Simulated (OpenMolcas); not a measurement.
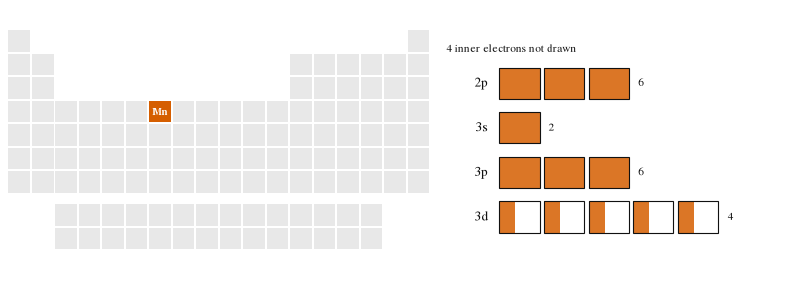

Left, the place of manganese in the periodic table; right, the outer shells of the leading configuration of the lowest level: a box for each of the 2l + 1 orbitals, shaded by the share of the shell that is filled, with the electron count at the right.

**Mn³⁺: multiconfigurational calculation (part 1 of 2)**

Mn³⁺, among 6 point charges of −0.65 e at 2.06 Å, trigonal antiprism (D3d), axial distortion 1.13, whose field is part of the energies. Computed at this level: state-averaged CASSCF, active space 4 electrons in the shell 3d, basis ANO-RCC-VDZP, DKH2 scalar Hamiltonian, spin-orbit coupling by RASSI with atomic mean-field integrals (OpenMolcas).

Input:
```
&GATEWAY
Coord
1

Mn 0.0 0.0 0.0
Basis=ANO-RCC-VDZP
Group=XYZ
NoMove
AngMom=0.0 0.0 0.0
AMFI
XField
3 Angstrom 0
0.000000 1.816355 0.971831 -0.650000
1.573010 -0.908177 0.971831 -0.650000
1.573010 0.908177 -0.971831 -0.650000
&SEWARD
&RASSCF
FileOrb=start.orb
Symmetry=1
Spin=5
nActEl=4 0 0
Inactive=3 6
Ras2=5 0
CIRoot=5 5 1
SDav=5
CIMx=300
Iter=120 100
PrWF=0.3
OrbListing=Nothing
MaxOrb=0
>>> COPY $Project.JobIph JOB001
&RASSCF
FileOrb=start.orb
Symmetry=1
Spin=3
nActEl=4 0 0
Inactive=3 6
Ras2=5 0
CIRoot=45 45 1
SDav=45
CIMx=300
Iter=120 100
PrWF=0.3
OrbListing=Nothing
MaxOrb=0
>>> COPY $Project.JobIph JOB002
&RASSCF
FileOrb=start.orb
Symmetry=1
Spin=1
nActEl=4 0 0
Inactive=3 6
Ras2=5 0
CIRoot=50 50 1
SDav=50
CIMx=300
Iter=120 100
PrWF=0.3
OrbListing=Nothing
MaxOrb=0
>>> COPY $Project.JobIph JOB003
&RASSI
NrOfJobIphs=3 5 45 50
1 2 3 4 5
1 2 3 4 5 6 7 8 9 10 11 12 13 14 15 16 17 18 19 20 21 22 23 24 25 26 27
28 29 30 31 32 33 34 35 36 37 38 39 40 41 42 43 44 45
1 2 3 4 5 6 7 8 9 10 11 12 13 14 15 16 17 18 19 20 21 22 23 24 25 26 27
28 29 30 31 32 33 34 35 36 37 38 39 40 41 42 43 44 45 46 47 48 49 50
IphNames
JOB001
JOB002
JOB003
EJob
SpinOrbit
DIPRint=1.0
SOCoupling=1000.0
Subsets=2
Property=9
'ANGMOM' 1 'ANGMOM' 2 'ANGMOM' 3 'MLTPL  1' 1 'MLTPL  1' 2 'MLTPL  1' 3
'AMFI' 1 'AMFI' 2 'AMFI' 3
SOProperty=3
'ANGMOM' 1 'ANGMOM' 2 'ANGMOM' 3
```

The file start.orb holds starting orbitals from an earlier step. A driver script formed the levels outside the program, from RASSI's spin-orbit matrix and the active-space energies, averaged over the components of each term or state.

Hardware: 1 thread of Arm Neoverse V2, 24 GiB of memory available, shared host.

Launched with:
```bash
OMP_NUM_THREADS=1 MOLCAS_MEM=1689 MOLCAS_PROJECT=a pymolcas a.inp > a.log  # once for each step of the input, in one work folder
```

Output (extracts):
```
--- SEWARD ---
Basis set label: MN.ANO-RCC...5S4P2D1F.

      Electronic valence basis set:
      ------------------
      Associated Effective Charge  25.000000 au
      Associated Actual Charge     25.000000 au
      Nuclear Model: Point charge

      Shell  nPrim  nBasis  Cartesian Spherical Contaminant
         s      21       5        X
         p      15       4        X
         d      10       2                 X
         f       6       1                 X
                  Relativistic Douglas-Kroll-Hess integrals:
                    - DKH order of Hamiltonian: 2
                    - DKH order of Properties : 0
                  Atomic mean-field integrals
--- RASSCF ---
Wave function specifications:
      -----------------------------

      Number of closed shell electrons          18
      Number of electrons in active shells       4
      Max number of holes in RAS1 space          0
      Max nr of electrons in RAS3 space          0
      Number of inactive orbitals                9
      Number of active orbitals                  5
      Number of secondary orbitals              20
      Spin quantum number                      2.0
      State symmetry                             1
Orbital specifications:
      -----------------------

      Symmetry species                           1   2
                                                ag  au
      Frozen orbitals                            0   0
      Inactive orbitals                          3   6
      Active orbitals                            5   0
      RAS1 orbitals                              0   0
      RAS2 orbitals                              5   0
      RAS3 orbitals                              0   0
      Secondary orbitals                         7  13
      Deleted orbitals                           0   0
      Number of basis functions                 15  19
      Number of CSFs                             5
      Number of root(s) required                 5
      Iter CI   SX   CI       RASSCF       Energy    max ROT     max BLB   max BLB  Level Ln srch  Step   QN
          iter iter root      energy       change     param      element    value   shift minimum  type update
 Nr of preliminary CI iterations:   1
      Total energies have been shifted. Add                -1000.00 au
        1   1    6    0  -158.22660050    0.00E+00  -1.74E-01*   4  10 2 -3.34E-01*  0.00   0.00    SX    NO
        2   1    6    0  -158.38196563   -1.55E-01* -6.19E-02    6  12 2  2.32E-01*  0.17   0.00    SX    NO
        3   1    6    0  -158.40306495   -2.11E-02* -3.62E-02    4  10 2 -8.01E-02*  0.03   0.00    SX    NO
        4   1    6    0  -158.40702290   -3.96E-03* -1.98E-02    6  12 2  4.87E-02*  0.10   0.00    SX    NO
        5   1    5    0  -158.40837120   -1.35E-03* -6.83E-03    4  10 2 -2.61E-02*  0.06   0.65    QN   YES
        6   1    4    0  -158.40892310   -5.52E-04*  1.38E-04    4  10 2 -5.40E-04*  0.07   1.02    QN   YES
        7   1    4    0  -158.40892329   -1.98E-07*  7.07E-05    6   9 1  3.28E-05   0.07   0.97    QN   YES
        8   1    3    0  -158.40892330   -2.22E-09  -1.95E-05    6  10 1 -1.27E-05   0.07   0.71    QN   YES
      Convergence after  8 iterations
        9   1    3    0  -158.40892330   -4.49E-10  -1.95E-05    4  10 2 -3.93E-07   0.07   0.71    QN   YES
      Natural orbitals and occupation numbers for root  1
      sym 1:   1.000000   1.000000   1.000000   1.000000   0.000000
      Natural orbitals and occupation numbers for root  2
      sym 1:   0.000000   1.000000   1.000000   1.000000   1.000000
      Natural orbitals and occupation numbers for root  3
      sym 1:   1.000000   1.000000   1.000000  -0.000000   1.000000
::    RASSCF root number  1 Total energy:  -1158.41358149
::    RASSCF root number  2 Total energy:  -1158.41358149
::    RASSCF root number  3 Total energy:  -1158.40688512
::    RASSCF root number  4 Total energy:  -1158.40688511
::    RASSCF root number  5 Total energy:  -1158.40368327
--- RASSCF ---
Wave function specifications:
      -----------------------------

      Number of closed shell electrons          18
      Number of electrons in active shells       4
      Max number of holes in RAS1 space          0
      Max nr of electrons in RAS3 space          0
      Number of inactive orbitals                9
      Number of active orbitals                  5
      Number of secondary orbitals              20
      Spin quantum number                      1.0
      State symmetry                             1
Orbital specifications:
      -----------------------

      Symmetry species                           1   2
                                                ag  au
      Frozen orbitals                            0   0
      Inactive orbitals                          3   6
      Active orbitals                            5   0
      RAS1 orbitals                              0   0
      RAS2 orbitals                              5   0
      RAS3 orbitals                              0   0
      Secondary orbitals                         7  13
      Deleted orbitals                           0   0
      Number of basis functions                 15  19
      Number of CSFs                            45
      Number of root(s) required                45
      Iter CI   SX   CI       RASSCF       Energy    max ROT     max BLB   max BLB  Level Ln srch  Step   QN
          iter iter root      energy       change     param      element    value   shift minimum  type update
 Nr of preliminary CI iterations:   1
      Total energies have been shifted. Add                -1000.00 au
        1   1    5    0  -158.24464144    0.00E+00   1.72E-02    6  13 1 -1.79E-02*  0.07   0.00    SX    NO
        2   1    5    0  -158.24564526   -1.00E-03* -6.11E-03    6  10 2 -2.00E-02*  0.04   0.00    SX    NO
        3   1    5    0  -158.24579861   -1.53E-04* -4.01E-03    5  11 2  8.70E-03*  0.06   0.00    SX    NO
        4   1    5    0  -158.24584619   -4.76E-05* -2.20E-03    6  10 2 -5.31E-03*  0.05   0.00    SX    NO
        5   1    5    0  -158.24586128   -1.51E-05* -8.04E-04    6  10 2  2.97E-03*  0.05   0.64    QN   YES
        6   1    3    0  -158.24586857   -7.29E-06* -5.27E-06    4  12 2  8.71E-06   0.05   1.00    QN   YES
        7   1    2    0  -158.24586857   -2.14E-10   1.11E-06    6  10 2 -9.20E-07   0.05   1.01    QN   YES
      Convergence after  7 iterations
        8   1    2    0  -158.24586857   -3.87E-12   1.11E-06    6  10 1  2.19E-07   0.05   1.01    QN   YES
      Natural orbitals and occupation numbers for root  1
      sym 1:   0.992201   0.992201   1.268289   0.373654   0.373654
      Natural orbitals and occupation numbers for root  2
      sym 1:   0.991287   1.230454   0.935814   0.513084   0.329361
      Natural orbitals and occupation numbers for root  3
      sym 1:   1.219763   0.909560   1.028254   0.329333   0.513090
::    RASSCF root number  1 Total energy:  -1158.30710169
::    RASSCF root number  2 Total energy:  -1158.30641598
::    RASSCF root number  3 Total energy:  -1158.30641598
::    RASSCF root number  4 Total energy:  -1158.30465315
::    RASSCF root number  5 Total energy:  -1158.30465314
::    RASSCF root number  6 Total energy:  -1158.30287287
::    RASSCF root number  7 Total energy:  -1158.30158520
::    RASSCF root number  8 Total energy:  -1158.30121183
::    RASSCF root number  9 Total energy:  -1158.30121183
::    RASSCF root number 10 Total energy:  -1158.30066279
::    RASSCF root number 11 Total energy:  -1158.30066279
::    RASSCF root number 12 Total energy:  -1158.29333553
::    RASSCF root number 13 Total energy:  -1158.29078425
::    RASSCF root number 14 Total energy:  -1158.29078425
::    RASSCF root number 15 Total energy:  -1158.28891468
::    RASSCF root number 16 Total energy:  -1158.28804058
::    RASSCF root number 17 Total energy:  -1158.28620510
::    RASSCF root number 18 Total energy:  -1158.28620509
::    RASSCF root number 19 Total energy:  -1158.28431928
::    RASSCF root number 20 Total energy:  -1158.28431928
::    RASSCF root number 21 Total energy:  -1158.28288300
::    RASSCF root number 22 Total energy:  -1158.27719694
::    RASSCF root number 23 Total energy:  -1158.27565267
::    RASSCF root number 24 Total energy:  -1158.27565267
::    RASSCF root number 25 Total energy:  -1158.27446608
::    RASSCF root number 26 Total energy:  -1158.27442885
::    RASSCF root number 27 Total energy:  -1158.27442884
::    RASSCF root number 28 Total energy:  -1158.27156271
::    RASSCF root number 29 Total energy:  -1158.27156271
::    RASSCF root number 30 Total energy:  -1158.27113754
--- RASSCF ---
Wave function specifications:
      -----------------------------

      Number of closed shell electrons          18
      Number of electrons in active shells       4
      Max number of holes in RAS1 space          0
      Max nr of electrons in RAS3 space          0
      Number of inactive orbitals                9
      Number of active orbitals                  5
      Number of secondary orbitals              20
      Spin quantum number                      0.0
      State symmetry                             1
Orbital specifications:
      -----------------------

      Symmetry species                           1   2
                                                ag  au
      Frozen orbitals                            0   0
      Inactive orbitals                          3   6
      Active orbitals                            5   0
      RAS1 orbitals                              0   0
      RAS2 orbitals                              5   0
      RAS3 orbitals                              0   0
      Secondary orbitals                         7  13
      Deleted orbitals                           0   0
      Number of basis functions                 15  19
      Number of CSFs                            50
      Number of root(s) required                50
      Iter CI   SX   CI       RASSCF       Energy    max ROT     max BLB   max BLB  Level Ln srch  Step   QN
          iter iter root      energy       change     param      element    value   shift minimum  type update
 Nr of preliminary CI iterations:   1
      Total energies have been shifted. Add                -1000.00 au
        1   1    5    0  -158.16495699    0.00E+00  -7.52E-03    6  13 1 -7.80E-03*  0.05   0.00    SX    NO
        2   1    5    0  -158.16520696   -2.50E-04* -2.78E-03    6  10 2 -1.02E-02*  0.04   0.00    SX    NO
        3   1    5    0  -158.16524711   -4.01E-05* -1.83E-03    6  10 2  4.56E-03*  0.05   0.00    SX    NO
        4   1    5    0  -158.16525987   -1.28E-05* -1.03E-03    6  10 2 -2.81E-03*  0.04   0.00    SX    NO
        5   1    5    0  -158.16526407   -4.20E-06* -3.78E-04    6  10 2  1.60E-03*  0.05   0.63    QN   YES
        6   1    3    0  -158.16526619   -2.12E-06* -1.52E-06    6  13 1 -2.18E-06   0.04   1.00    QN   YES
        7   1    2    0  -158.16526619   -2.34E-11  -1.85E-07    6  10 2 -3.99E-07   0.04   1.04    QN   YES
      Convergence after  7 iterations
        8   1    2    0  -158.16526619    2.27E-13  -1.85E-07    5  11 2 -4.81E-08   0.04   1.04    QN   YES
      Natural orbitals and occupation numbers for root  1
      sym 1:   1.318575   1.318574   0.701325   0.330763   0.330763
      Natural orbitals and occupation numbers for root  2
      sym 1:   1.351734   1.072768   0.924348   0.326619   0.324530
      Natural orbitals and occupation numbers for root  3
      sym 1:   1.051319   1.366307   0.402077   0.262922   0.917375
::    RASSCF root number  1 Total energy:  -1158.25452658
::    RASSCF root number  2 Total energy:  -1158.25433906
::    RASSCF root number  3 Total energy:  -1158.25433906
::    RASSCF root number  4 Total energy:  -1158.25343923
::    RASSCF root number  5 Total energy:  -1158.25343922
::    RASSCF root number  6 Total energy:  -1158.25183541
::    RASSCF root number  7 Total energy:  -1158.25063447
::    RASSCF root number  8 Total energy:  -1158.24909404
::    RASSCF root number  9 Total energy:  -1158.24909403
::    RASSCF root number 10 Total energy:  -1158.24736832
::    RASSCF root number 11 Total energy:  -1158.24736832
::    RASSCF root number 12 Total energy:  -1158.24617616
::    RASSCF root number 13 Total energy:  -1158.24570551
::    RASSCF root number 14 Total energy:  -1158.24519717
::    RASSCF root number 15 Total energy:  -1158.24519717
::    RASSCF root number 16 Total energy:  -1158.24226460
::    RASSCF root number 17 Total energy:  -1158.23965882
::    RASSCF root number 18 Total energy:  -1158.23965881
::    RASSCF root number 19 Total energy:  -1158.23770459
::    RASSCF root number 20 Total energy:  -1158.23687708
::    RASSCF root number 21 Total energy:  -1158.23687708
::    RASSCF root number 22 Total energy:  -1158.23487691
::    RASSCF root number 23 Total energy:  -1158.21337028
::    RASSCF root number 24 Total energy:  -1158.20329705
::    RASSCF root number 25 Total energy:  -1158.20329704
::    RASSCF root number 26 Total energy:  -1158.19952829
::    RASSCF root number 27 Total energy:  -1158.19601272
::    RASSCF root number 28 Total energy:  -1158.19601271
::    RASSCF root number 29 Total energy:  -1158.17029284
::    RASSCF root number 30 Total energy:  -1158.16893042
```

(Continued in part 2.) Outcome of the run: converged.

Time and hardware: the OpenMolcas run behind this took 19 s of wall time on one thread of Arm Neoverse V2. The machine was shared, so the time is rough.
